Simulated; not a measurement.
Single-point calculation, with input and output: Mg2Si5 (charge −1)

- system: Mg2Si5, charge −1, multiplicity 2
- method: UKS SPW92/x2c-TZVPPall

The geometry comes from this level: PBE-D4/def2-SVPD. Figures and captions count atoms from 1; the log counts them from 0 in places.

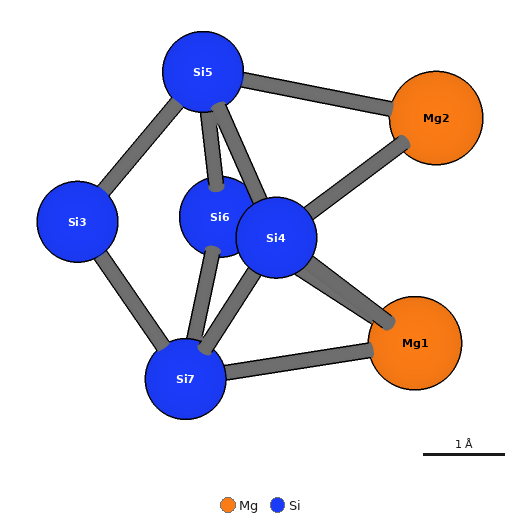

**Figure 1.** The structure (ball-and-stick view, seen at a tilt; atoms are numbered from 1 in the order of the input). Sticks mark near contacts.

### Input
```yaml
crystal:
  periodic: [false, false, false]
  atoms:
    - {symbol: Mg, position_ang: [-1.240791, -3.233251, 1.862678]}
    - {symbol: Mg, position_ang: [0.888441, -1.751969, 0.647317]}
    - {symbol: Si, position_ang: [-3.150716, -0.406285, -1.342867]}
    - {symbol: Si, position_ang: [-1.699300, -0.421570, 0.760067]}
    - {symbol: Si, position_ang: [-0.721541, -0.348210, -1.460831]}
    - {symbol: Si, position_ang: [-1.702715, -2.471471, -0.892114]}
    - {symbol: Si, position_ang: [-3.591477, -1.897942, 0.517951]}
basis:
  gaussian: {orbitals: x2c-TZVPPall}
total_charge: -1
magnetization: {spin_polarized: true, initial_magnetization: 1}
hamiltonian: {xc: {name: SPW92}}
output: {forces: true}
```

Run as:
```bash
dft run in.yaml --threads 4 --pin off --events-out ev --progress --plain --max-ram 4787MiB
```

### Output
```
Functional definition: SPW92
  name "SPW92"
  cite "Dirac, Proc. Camb. Phil. Soc. 26, 376 (1930) doi:10.1017/S0305004100016108"
  cite "Slater, Phys. Rev. 81, 385 (1951) doi:10.1103/PhysRev.81.385"
  cite "Perdew & Wang, Phys. Rev. B 45, 13244 (1992) doi:10.1103/PhysRevB.45.13244"
  exchange = slater_x
  correlation = pw_c
2086 factors; their error is unknown
mean field evaluation 1: about -50168.0629 eV, gradient 2.1e1 eV
mean field evaluation 2: about -50105.8618 eV, gradient 8.5e1 eV
mean field evaluation 4: about -50168.3683 eV, gradient 1.9e1 eV
mean field evaluation 8: about -50171.2630 eV, gradient 3.4e-1 eV
mean field evaluation 16: about -50171.1906 eV, gradient 3.7e-3 eV
mean field evaluation 32: about -50169.5176 eV, gradient 5.6e0 eV
mean field evaluation 64: about -50169.7168 eV, gradient 2.4e0 eV
mean field evaluation 96: about -50171.1149 eV, gradient 1.1e0 eV
mean field -50171.19062667 eV, -1843.7572482757 hartree, gradient 2.9e-5 eV, S^2 0.769171; 5 other end points of the search recorded, 0 dependent functions left out
the calculation of the forces begins
reference -50171.19066204 eV, -1843.7572495754 hartree; 48, 47 occupied and 226, 227 virtual orbitals, 2086 factors
Total energy: -50171.19066204 eV, -1843.7572495754 hartree
Relativity: scalar
Atom 0 at    -1.240791    -3.233251     1.862678 Å, force    -0.065621     0.223599    -0.245822 eV/Å
Atom 1 at     0.888441    -1.751969     0.647317 Å, force    -0.314083     0.051600    -0.096354 eV/Å
Atom 2 at    -3.150716    -0.406285    -1.342867 Å, force     0.531137    -0.369386     0.445147 eV/Å
Atom 3 at    -1.699300    -0.421570     0.760067 Å, force    -0.163655    -0.464626    -0.648873 eV/Å
Atom 4 at    -0.721541    -0.348210    -1.460831 Å, force    -0.470780    -0.383120     0.512191 eV/Å
Atom 5 at    -1.702715    -2.471471    -0.892114 Å, force    -0.196174     0.720094     0.329568 eV/Å
Atom 6 at    -3.591477    -1.897942     0.517951 Å, force     0.679177     0.221840    -0.295856 eV/Å
Dipole moment:    -0.063159     0.036543    -0.043698 e Å
```

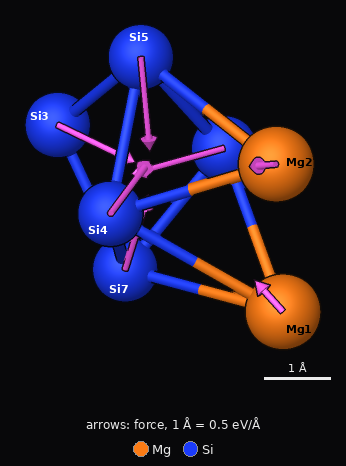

**Figure 2.** Forces on the atoms as pink arrows (ball-and-stick view, seen at a tilt; atoms are numbered from 1 in the order of the input). The largest act on Si4, Si6 (0.82 eV/Å); Si5 (0.79 eV/Å); Si3 (0.79 eV/Å); Si7 (0.77 eV/Å), among others. The geometry is not a stationary point of this energy.

### Results in brief

```csv
quantity,value
outcome,converged
total energy,−50171.1907 eV
⟨S²⟩,0.769
SCF solution under orbital rotations,stable
largest force (length of the vector),0.816 eV/Å
hardware,"4 threads of Intel Xeon @ 2.50GHz, 180 GiB of memory available, shared host"
wall time,38 s (CPU time 1.9 min)
peak memory,0.96 GiB
```
